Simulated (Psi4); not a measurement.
# CH5N (methylamine): wB97M-V/aug-cc-pVDZ

What is the vertical ionisation energy of CH5N (methylamine) at wB97M-V/aug-cc-pVDZ? 

The calculation is run with Psi4 1.11.

**Experimental background.**

From NIST CCCBDB, for the gas: dipole moment 1.31 D.

How close the calculation comes is told below.

**1. The system as given**

The species is CH5N (7 atoms), meant as a singlet with charge 0. As SMILES, `CN`. The shape is that of a PBE0-D4/def2-TZVP optimisation.

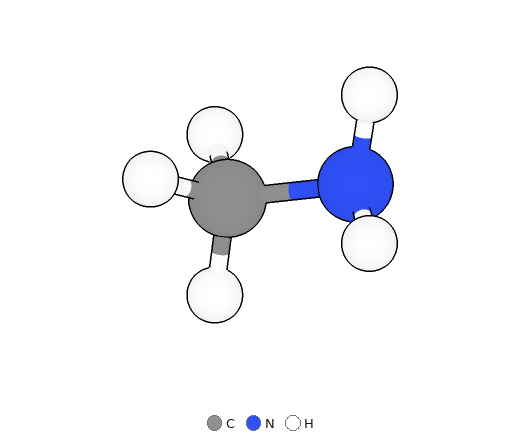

The structure, seen from a chosen angle (carbon grey, nitrogen blue, hydrogen white).

**2. The energy at wB97M-V/aug-cc-pVDZ**

File calc.dat:

```
memory 1600 MB

molecule geom {
  0 1
  C     -0.89535224    -0.26153810    -0.53195790
  N      1.51480446     0.73869394     0.32219830
  H     -1.86024640    -1.52387515     0.80785792
  H     -0.61831839    -1.30523383    -2.29129293
  H     -2.17412991     1.30258822    -0.95525656
  H      2.73632343    -0.68143524     0.70581271
  H      1.29691904     1.73061118     1.94244948
  units au
  symmetry c1
}

set {
  basis aug-cc-pVDZ
  puream true
  e_convergence 1e-09
  d_convergence 1e-08
  scf_type pk
  dft_radial_points 99
  dft_spherical_points 590
}

e = energy("wb97m-v")
```

Command:

```console
$ psi4 -i calc.dat -o calc.out -n 1
```

calc.out:

```text
[...]
  Running in c1 symmetry.
[...]
  Nuclear repulsion =   42.140878610050962
[...]
  Multiplicity = 1
[...]
  Nalpha       = 9
  Nbeta        = 9
[...]
    Number of basis functions: 91
[...]
   @RKS iter   1:   -95.60209381133453   -3.46211e-01   7.13229e-03 ADIIS/DIIS
[...]
   @RKS iter  11:   -95.81081765299020   -1.32445e-11   4.36738e-09 DIIS
[...]
    Orbital Energies [Eh]
    ---------------------
    Doubly Occupied:
       1A    -14.501717     2A    -10.370464     3A     -1.003414
       4A     -0.776739     5A     -0.598382     6A     -0.545483
       7A     -0.505884     8A     -0.464816     9A     -0.341231
[...]
  @RKS Final Energy:   -95.81081765299020
   => Energetics <=
    Nuclear Repulsion Energy =             42.1408786100509616
    One-Electron Energy =                -211.6238971000840934
    Two-Electron Energy =                  83.3954356822403469
    DFT Exchange-Correlation Energy =      -9.7958713559144091
    Empirical Dispersion Energy =           0.0000000000000000
    VV10 Nonlocal Energy =                  0.0726365107170187
    Total Energy =                        -95.8108176529901954
[...]
 Multipole Moments:
 ------------------------------------------------------------------------------------
     Multipole            Electronic (a.u.)      Nuclear  (a.u.)        Total (a.u.)
 ------------------------------------------------------------------------------------
 L = 1.  Multiply by 2.5417464519 to convert [e a0] to [Debye]
 Dipole X            :          0.9212160           -1.0956830           -0.1744670
 Dipole Y            :          0.4719054           -0.7749266           -0.3030212
 Dipole Z            :          0.1519197            0.2360721            0.3879919
 Magnitude           :                                                    0.5223010
[...]
```

It took 83 s on 1 thread of Intel Xeon 6975P-C (Granite Rapids), shared host; peak memory 0.98 GiB.

**3. The doublet cation at the same level**

File input.json:

```json
{
  "schema_name": "qcschema_input",
  "schema_version": 1,
  "molecule": {
    "schema_name": "qcschema_molecule",
    "schema_version": 2,
    "symbols": ["C", "N", "H", "H", "H", "H", "H"],
    "geometry": [-0.89535224, -0.2615381, -0.5319579, 1.51480446, 0.73869394, 0.3221983, -1.8602464, -1.52387515, 0.80785792, -0.61831839, -1.30523383, -2.29129293, -2.17412991, 1.30258822, -0.95525656, 2.73632343, -0.68143524, 0.70581271, 1.29691904, 1.73061118, 1.94244948],
    "molecular_charge": 1,
    "molecular_multiplicity": 2,
    "fix_symmetry": "c1",
    "fix_com": true,
    "fix_orientation": true
  },
  "driver": "energy",
  "model": {
    "method": "wb97m-v",
    "basis": "aug-cc-pVDZ"
  },
  "keywords": {
    "reference": "uks",
    "puream": true,
    "e_convergence": 1e-09,
    "d_convergence": 1e-08,
    "scf_type": "pk",
    "dft_radial_points": 99,
    "dft_spherical_points": 590,
    "maxiter": 100
  }
}
```

Command:

```console
$ psi4 --qcschema input.json -n 1 --memory 1600MB
```

stdout:

```text
[...]
  Running in c1 symmetry.
[...]
  Nuclear repulsion =   42.140878610050962
[...]
  Multiplicity = 2
[...]
  Nalpha       = 9
  Nbeta        = 8
[...]
    Number of basis functions: 91
[...]
   @UKS iter   1:   -95.38362371105843   -1.27740e-01   3.83995e-03 ADIIS/DIIS
[...]
   @UKS iter  13:   -95.45556640149785   -1.42393e-11   6.21466e-09 DIIS
[...]
   @S^2 Observed:                7.540363985E-01
[...]
    Orbital Energies [Eh]
    ---------------------
    Alpha Occupied:
       1A    -14.913635     2A    -10.645810     3A     -1.365143
       4A     -1.076358     5A     -0.940773     6A     -0.875416
       7A     -0.822939     8A     -0.740092     9A     -0.714557
    Alpha Virtual:
      10A     -0.159558    11A     -0.113453    12A     -0.112939
      13A     -0.096960    14A     -0.066317    15A     -0.063854
      16A     -0.040600    17A     -0.033799    18A     -0.024403
      19A     -0.015027    20A     -0.000055    21A      0.001200
      22A      0.025784    23A      0.030464    24A      0.032605
      25A      0.047098    26A      0.067717    27A      0.089005
[...]
  @UKS Final Energy:   -95.45556640149785
   => Energetics <=
    Nuclear Repulsion Energy =             42.1408786100509616
    One-Electron Energy =                -205.9194040240058712
    Two-Electron Energy =                  77.8836874123900458
    DFT Exchange-Correlation Energy =      -9.6303836538459890
    Empirical Dispersion Energy =           0.0000000000000000
    VV10 Nonlocal Energy =                  0.0696552539130148
    Total Energy =                        -95.4555664014978476
[...]
 Multipole Moments:
 ------------------------------------------------------------------------------------
     Multipole            Electronic (a.u.)      Nuclear  (a.u.)        Total (a.u.)
 ------------------------------------------------------------------------------------
 L = 1.  Multiply by 2.5417464519 to convert [e a0] to [Debye]
 Dipole X            :         -4.0518032            4.6120655            0.5602624
 Dipole Y            :         -3.0369665            3.1242842            0.0873177
 Dipole Z            :          1.2086200           -0.7267887            0.4818314
 Magnitude           :                                                    0.7440966
[...]
```

The result, in JSON:

```text
{
 "driver": "energy",
 "model": {
  "method": "wb97m-v",
  "basis": "aug-cc-pVDZ"
 },
 "success": true,
 "return_result": -95.45556640149785,
 "properties": {
  "calcinfo_nbasis": 91,
  "calcinfo_nmo": 91,
  "calcinfo_nalpha": 9,
  "calcinfo_nbeta": 8,
  "calcinfo_natom": 7,
  "nuclear_repulsion_energy": 42.14087861005096,
  "return_energy": -95.45556640149785,
  "scf_one_electron_energy": -205.91940402400587,
  "scf_two_electron_energy": 77.88368741239005,
  "scf_vv10_energy": 0.06965525391301484,
  "scf_xc_energy": -9.630383653845989,
  "scf_dipole_moment": [0.560262385734605, 0.08731769023731317, 0.4818313649268269],
  "scf_total_energy": -95.45556640149785,
  "scf_iterations": 13
 }
}
```

It took 1.8 min on 1 thread of Intel Xeon 6975P-C (Granite Rapids), shared host; peak memory 0.98 GiB.

**4. Results**

Level: wB97M-V/aug-cc-pVDZ.

```
                                          quantity         value
                        singlet CH5N: total energy  -95.81082 Eh
                       singlet CH5N: dipole moment        1.33 D
                         singlet CH5N: HOMO energy      -9.29 eV
                         singlet CH5N: LUMO energy       0.42 eV
                       singlet CH5N: HOMO–LUMO gap       9.71 eV
                      doublet cation: total energy  -95.45557 Eh
doublet cation: HOMO energy (highest over α and β)     -19.44 eV
 doublet cation: LUMO energy (lowest over α and β)      -9.98 eV
                              doublet cation: ⟨S²⟩         0.754
vertical ionisation energy (to the doublet cation)      9.667 eV
```

In words: The vertical ionisation energy comes to 9.67 eV (933 kJ/mol). −ε(HOMO) before ionisation, 9.29 eV, is 0.38 eV below this ionisation energy. At wB97M-V/aug-cc-pVDZ: Experiment gives 1.31 D for the dipole moment (NIST CCCBDB), so the computed value is 0.02 D (1.3 %) too high.
